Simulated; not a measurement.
# Where H_i (bond centre, by Cl) puts its levels in the gap of KCl (Fm-3m)

Charge states of H_i (bond centre, by Cl) in KCl (Fm-3m), set against the band edges. Model: a cell of 54 host atoms with 1 H put in.

Program: an electronic-structure code. Level of theory: place-levels on HSE06 runs: charge-transition levels and formation energies with image-charge correction and potential alignment at the atomic sites. Results are calculated unless marked as measured.

In doubt: a hybrid run on one k-point (in some of the runs), which bears on gaps, levels and energies.

## Step 1: The starting structure

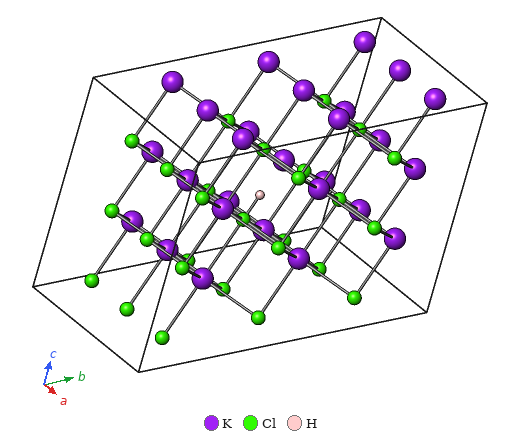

The starting structure, seen slightly off an axis (potassium purple, chlorine green, hydrogen pink).

The cell holds 55 atoms: 27 K, 27 Cl and 1 H. Cell: a = 13.243 Å, b = 13.243 Å, c = 13.243 Å, α = 60.0°, β = 60.0°, γ = 60.0°. It derives from KCl (space group Fm-3m). Nearest the centre at fractional (0.431, 0.569, 0.569): H55 at 0.00 Å, Cl28 at 1.29 Å, K35 at 1.83 Å, K51 at 3.38 Å, K47 at 3.38 Å, K29 at 3.38 Å, K33 at 3.38 Å, Cl16 at 3.62 Å.

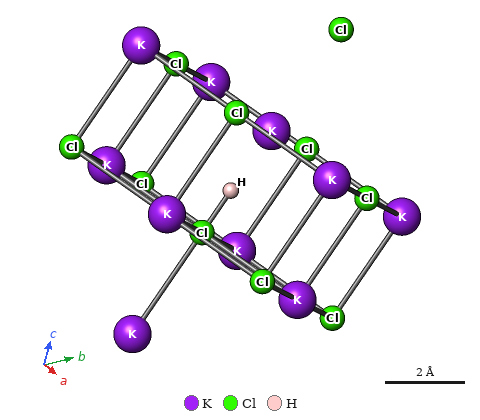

The atoms within 5 Å of the centre. Bonds to atoms that aren't drawn are left out.

As a file:

```xyz
55
Lattice="0.0000 9.3644 9.3644 9.3644 0.0000 9.3644 9.3644 9.3644 0.0000" Properties=species:S:1:pos:R:3 pbc="T T T"
K     0.0000    0.0000    0.0000
Cl    3.1215    3.1215    3.1215
K     3.1215    3.1215    0.0000
Cl    6.2430    6.2430    3.1215
K     6.2430    6.2430    0.0000
Cl    9.3644    9.3644    3.1215
K     3.1215    0.0000    3.1215
Cl    6.2430    3.1215    6.2430
K     6.2430    3.1215    3.1215
Cl    9.3644    6.2430    6.2430
K     9.3644    6.2430    3.1215
Cl   12.4859    9.3644    6.2430
K     6.2430    0.0000    6.2430
Cl    9.3644    3.1215    9.3644
K     9.3644    3.1215    6.2430
Cl   12.4859    6.2430    9.3644
K    12.4859    6.2430    6.2430
Cl   15.6074    9.3644    9.3644
K     0.0000    3.1215    3.1215
Cl    3.1215    6.2430    6.2430
K     3.1215    6.2430    3.1215
Cl    6.2430    9.3644    6.2430
K     6.2430    9.3644    3.1215
Cl    9.3644   12.4859    6.2430
K     3.1215    3.1215    6.2430
Cl    6.2430    6.2430    9.3644
K     6.2430    6.2430    6.2430
Cl    9.3644    9.3644    9.3644
K     9.3644    9.3644    6.2430
Cl   12.4859   12.4859    9.3644
K     6.2430    3.1215    9.3644
Cl    9.3644    6.2430   12.4859
K     9.3644    6.2430    9.3644
Cl   12.4859    9.3644   12.4859
K    12.4859    9.3644    9.3644
Cl   15.6074   12.4859   12.4859
K     0.0000    6.2430    6.2430
Cl    3.1215    9.3644    9.3644
K     3.1215    9.3644    6.2430
Cl    6.2430   12.4859    9.3644
K     6.2430   12.4859    6.2430
Cl    9.3644   15.6074    9.3644
K     3.1215    6.2430    9.3644
Cl    6.2430    9.3644   12.4859
K     6.2430    9.3644    9.3644
Cl    9.3644   12.4859   12.4859
K     9.3644   12.4859    9.3644
Cl   12.4859   15.6074   12.4859
K     6.2430    6.2430   12.4859
Cl    9.3644    9.3644   15.6074
K     9.3644    9.3644   12.4859
Cl   12.4859   12.4859   15.6074
K    12.4859   12.4859   12.4859
Cl   15.6074   15.6074   15.6074
H    10.6560    9.3644    9.3644
```

The host's dielectric constants go in as inputs: 2.38 for the electrons alone, 5.25 with the ions, from a response run on this crystal (DFPT, PBEsol) at that run's own cell.

The cell's shortest repeat is 13.2 Å.

## Step 2: Charge states

A transition level is the Fermi level at which two charge states cost the same, so each charge needs its own total energy, at its own relaxed structure.

Each atom starts 0.05 Å or so off its site in a random direction: a symmetric start keeps its symmetry, and would miss off-centre moves and Jahn–Teller distortions. Forces are taken at one point at (¼, ¼, ¼). The cell holds 1 electron more than the neutral one, with a uniform background that keeps it neutral on the whole.

One state's input; the others differ in charge, spin, start and seed, and in occupations where the table says so.

qm1.relax/input.yaml reads:

```yaml
crystal:
  lattice:
    - [0.0, 3.12148172, 3.12148172]
    - [3.12148172, 0.0, 3.12148172]
    - [3.12148172, 3.12148172, 0.0]
  atoms:
    - { symbol: K, position: [0.0, 0.0, 0.0] }
    - { symbol: Cl, position: [0.5, 0.5, 0.5] }
  supercell: [3, 3, 3]
  defects:
    - { interstitial: { symbol: H, position: [0.431039, 0.568961, 0.568961] } }
total_charge: -1
basis:
  ecutwfc: 420
  xc_grid: 2
hamiltonian:
  xc: pbesol
kpoints:
  mp_grid: { grid: [1, 1, 1], shift: [0.25, 0.25, 0.25] }
scf:
  occupations: { method: fixed }
  max_iter: 80
output:
  forces: true
  charged_corrections:
    epsilon: 2.38
    static_epsilon: 5.25
    defect_position: [0.431039, 0.568961, 0.568961]
relax:
  f_tol: 0.02
  max_steps: 60
  random_displacement: { amplitude: 0.05, seed: 1370 }
checkpoint:
  write: "../qm1.relax.run"
  compress: false
  write_wavefunctions: true
  write_every: 100000
```

Launch:

```sh
$ dft run input.yaml --threads 8 --pin off --max-ram 17899MiB --backend cpu --events-out ev --progress --plain --runs-dir out
```

Exact exchange opens the gap and lessens the self-interaction that spreads bound carriers; this run is a single point that starts from the saved hybrid relaxation.

The run of this state that the levels use, under HSE06:

qm1.hybq/input.yaml reads:

```yaml
crystal:
  checkpoint: "../qm1.hrelax.run"
  host: checkpoint
total_charge: -1
basis:
  ecutwfc: 420
  xc_grid: 2
hamiltonian:
  xc: hse06
kpoints:
  mp_grid: { grid: [1, 1, 1], shift: [0.25, 0.25, 0.25] }
scf:
  occupations: { method: fixed }
  max_iter: 80
output:
  forces: true
  charged_corrections:
    epsilon: 2.38
    static_epsilon: 5.25
    defect_position: [0.431039, 0.568961, 0.568961]
  eigenvalues: true
  eigenstates: { localisation: true }
  populations: true
checkpoint:
  read: "../qm1.hrelax.run"
  write: "../qm1.hybq.run"
  compress: false
  write_wavefunctions: false
  write_every: 100000
```

Relaxations under PBEsol at one point at (¼, ¼, ¼); times on 8 threads of Arm Neoverse V1, shared host:

| charge | moment (μB) | occupations | outcome | steps | largest displacement against the far atoms (Å) | time |
| --- | --- | --- | --- | --- | --- | --- |
| −1 | 0 | fixed | converged | 16 | 2.21 | 2.5 min |
| 0 | 1 | fixed | converged | 17 | 2.23 | 6.7 min |
| +1 | 0 | fixed | converged | 18 | 1.58 | 2.8 min |

Relaxations under HSE06 at the zone centre alone; times on 8 threads of Arm Neoverse V1, shared host:

| charge | moment (μB) | occupations | outcome | steps | largest displacement against the far atoms (Å) | time |
| --- | --- | --- | --- | --- | --- | --- |
| −1 | 0 | fixed | converged | 1 | 2.21 | 83 s |
| 0 | 1 | fixed | converged | 1 | 2.23 | 3.2 min |
| +1 | 0 | fixed | converged | 2 | 1.58 | 2.5 min |

Single points under HSE06 at one point at (¼, ¼, ¼); times on 8 threads of Arm Neoverse V1, shared host:

| charge | moment (μB) | occupations | outcome | time |
| --- | --- | --- | --- | --- |
| −1 | 0 | fixed | converged | 4.3 min |
| 0 | 1 | fixed | converged | 9.5 min |
| +1 | 0 | fixed | converged | 3.9 min |

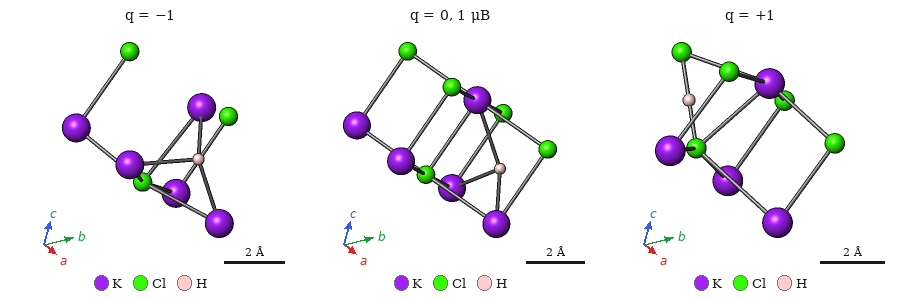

The structures near the centre after relaxation with HSE06, by charge.

Distances (Å) from H55 to the nearest atoms after relaxation with HSE06:

| charge | moment (μB) | 1. | 2. | 3. | 4. | 5. | 6. |
| --- | --- | --- | --- | --- | --- | --- | --- |
| −1 | 0 | K 2.45 | K 2.46 | K 2.46 | K 2.46 | Cl 3.06 | Cl 3.06 |
| 0 | 1 | K 2.71 | K 2.72 | K 2.72 | K 2.72 | Cl 2.73 | Cl 2.73 |
| +1 | 0 | Cl 1.56 | Cl 1.57 | K 2.69 | K 2.69 | Cl 3.82 | Cl 3.82 |

## Step 3: Levels against the band edges, HSE06

A charged cell interacts with its images and the background, and its potential has another zero than the host's. place-levels removes the first by a point-charge model, screened by the static dielectric constant since the ions have relaxed around the charge, and the second by comparing potentials at atoms far from the defect.

The host is a run of the defect-free crystal in the same cutoffs, grids and k-points, so that basis and sampling errors cancel in part in the differences. The host is run in a cell of 2 atoms on a matching mesh. Its band edges are searched through the zone by a band path, so the gap is smaller than, or equal to, that on the mesh. Chemical potentials are energies per atom of H (H2 molecule), run with the same functional and cutoff.

levels.hybq.yaml reads:

```yaml
host:
  run: host.hybq.run
states: [qm1.hybq.run, q0_M1.hybq.run, qp1.hybq.run]
geometry_from:
  qm1.hybq.run: qm1.hrelax.run
  q0_M1.hybq.run: q0_M1.hrelax.run
  qp1.hybq.run: qp1.hrelax.run
chemical_potentials:
  H:
    energy: -15.897708
    dataset: "<sha256 of the dataset>"
```

Launch:

```sh
$ dft place-levels levels.hybq.yaml -- --threads 8 --pin off --max-ram 17899MiB
```

Numbers of over 12 decimals in the logs are rounded to 6 here.

What it wrote:

```text
[... repeated set-up lines and file paths are left out, and long positions are rounded to six places ...]
(+1/0) 4.106 eV above the valence edge, 2.484 eV under the conduction edge
(0/-1) 4.234 eV above the valence edge, 2.355 eV under the conduction edge
formation energy of charge +1: -1.663 eV with the Fermi level at the valence edge
formation energy of charge 0: +2.443 eV with the Fermi level at the valence edge
formation energy of charge -1: +6.677 eV with the Fermi level at the valence edge
  edges by hse06, gap 6.589 eV; the host is sampled to repeats of 13.24 Å
  the defect's cells are sampled to repeats of 13.24 Å, like sampling
  charge +1: -70835.3769 eV with its correction of +0.330 eV, at epsilon 5.25, aligned at sites: -0.0062 eV, mean over 14 atomic sites at or beyond 6.62 Å from the defect at [0.4310, 0.5690, 0.5690], with -0.018602 for the charge's moments and without [...]
  charge 0: +0.000 eV for its dipole among its images, +0.000 omitted
  charge -1: -70826.9784 eV with its correction of +0.305 eV, at epsilon 5.25, aligned at sites: +0.0304 eV, mean over 14 atomic sites at or beyond 6.62 Å from the defect at [0.4310, 0.5690, 0.5690], with +0.000000 for the charge's moments and without [...]
  of the host: (host) hybrid's levels can ripple along a path where its exchange mesh is coarse, and an extremum then takes the crest, of which none of its warnings tells: converge the edges in the exchange mesh (kpoints.mp_grid)
  of states[2] (qp1.hybq.run): how wide its charge is, is not read beside other atoms or cores, and a band state would take no correction. [...]
  of states[1] (q0_M1.hybq.run): stability_check_not_made; of the run under geometry_from: stability_check_not_made
  of states[0] (qm1.hybq.run): how wide its charge is, is not read beside other atoms or cores, and a band state would take no correction. [...]
```

It took 0.21 s on 8 threads of Arm Neoverse V1, shared host.

Levels between the charges placed, in eV above the valence top:

|  | gap (eV) | (+1/0) | (0/−1) |
| --- | --- | --- | --- |
| HSE06 | 6.59 | 4.11 | 4.23 |

Corrections by state:

| charge | moment (μB) | image terms and alignment (eV) | band filling (eV) | ε used | over the lowest of its charge, as the program ranks them, band filling apart (eV) |
| --- | --- | --- | --- | --- | --- |
| +1 | 0.0 | 0.330 | - | 5.25 | 0.000 |
| 0 | 1.0 | 0.000 | - | - | 0.000 |
| −1 | 0.0 | 0.305 | - | 5.25 | 0.000 |

From the program's caveats on the states, each cut to its opening words:

- charge +1, −1: how wide its charge is, is not read beside other atoms or cores, and a band state would take no correction
- charge +1: the far atoms show a dipole or second moment of the defect's charge, for which the correction takes or leaves out 0.102 eV: further moments aren't read, and [...]
- charge +1: its displacements don't fall off away from the defect: farther atoms stand 0.062 Å off the host's places
- charge 0 (1 μB): flagged: stability check not made
- charge −1: its displacements don't fall off away from the defect: farther atoms stand 0.021 Å off the host's places

The host's formation energy from the elements is -2.092 eV per atom; it sets how far the chemical potentials can move.

Limit set by the element alone; other compounds of these elements are not counted. Chemical potentials from the elements' reference states: Cl 0.00 eV, K -4.18 eV, H 0.00 eV. Formation energies (Cl-rich), with the Fermi level at the valence top and at the conduction bottom (gap 6.59 eV):

| charge | at valence top (eV) | at conduction bottom (eV) | correction included (eV) |
| --- | --- | --- | --- |
| +1 | -1.66 | 4.93 | 0.33 |
| 0 | 2.44 | 2.44 | 0.00 |
| −1 | 6.68 | 0.09 | 0.31 |

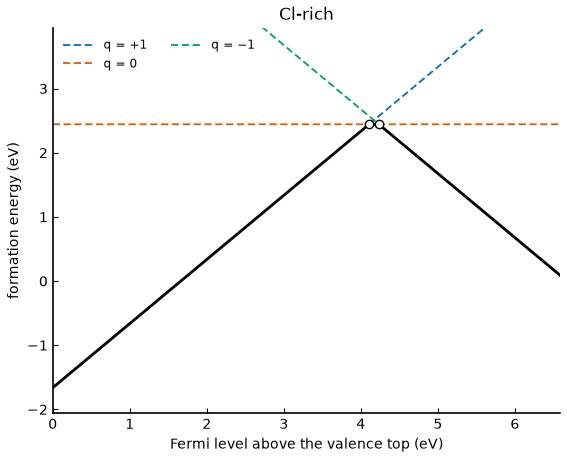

Formation energy against Fermi level; the thick line follows the lowest charge state and circles mark the transition levels.

Limit set by the element alone; other compounds of these elements are not counted. Chemical potentials from the elements' reference states: K 0.00 eV, Cl -4.18 eV, H 0.00 eV. Formation energies (K-rich), with the Fermi level at the valence top and at the conduction bottom (gap 6.59 eV):

| charge | at valence top (eV) | at conduction bottom (eV) | correction included (eV) |
| --- | --- | --- | --- |
| +1 | -1.66 | 4.93 | 0.33 |
| 0 | 2.44 | 2.44 | 0.00 |
| −1 | 6.68 | 0.09 | 0.31 |

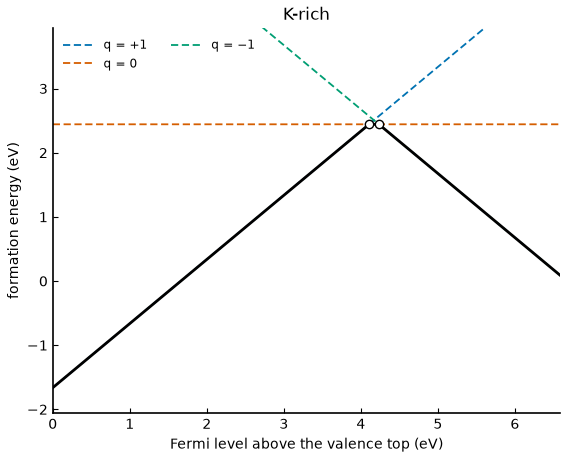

Formation energy against Fermi level; the thick line follows the lowest charge state and circles mark the transition levels.

## Step 4: What came out

| Property | Result |
| --- | --- |
| gap of the host | 6.59 eV (HSE06) |
| level (plus 1/0) | 4.11 eV above the valence top |
| level (0/minus 1) | 4.23 eV above the valence top |
| lowest of the charges placed, just above the valence top (0.02 eV) | +1 |
| lowest of the charges placed, just below the conduction bottom (0.02 eV) | −1 |
| lowest formation energy at mid-gap of the charges run, Cl-rich | 1.63 eV |
| lowest formation energy at mid-gap of the charges run, K-rich | 1.63 eV |

Of the charges placed (−1, 0 and +1), the lowest changes at 4.11 eV (+1/0) and 4.23 eV (0/−1) above the valence top, in a gap of 6.59 eV. Charges above +1 and below −1 were not placed, so these runs say nothing of levels that involve them. States placed: +1 at 0 μB; 0 at 1 μB; −1 at 0 μB. Other spin states or structures, where not listed, weren't placed. At charge −1, 0 and +1 the atom put in ends up to 2.2 Å from its starting place, so the name tells the start alone and the levels can join different sites. H is taken at its element; compounds, which aren't counted here, bound the chemical potentials and would shift these formation energies. Keep in mind: one k-point off the zone centre stands for the whole zone; where a gas molecule sets a chemical potential or the host's formation energy, its binding is uncorrected.

[Logs are printed without paths, hosts, clocks, repeated set-up lines and the standing remarks that a program may print on its own settings, such as how far it seeks lower states.]

[Hosts, paths, dates, database ids (printed as entryN), source tags and the programs' standing remarks are cut or masked in the printed files.]

[Where a table of states has a column of steps, it counts the stored structures, which are thinned; the runs took as many ionic steps or more.]

[A defect's name tells the site on which it was built; relaxed atoms can leave that site.]

[For some hosts the program warned that the k-mesh of the response run may be too coarse for force constants and the static dielectric constant; such warnings are not shown here.]
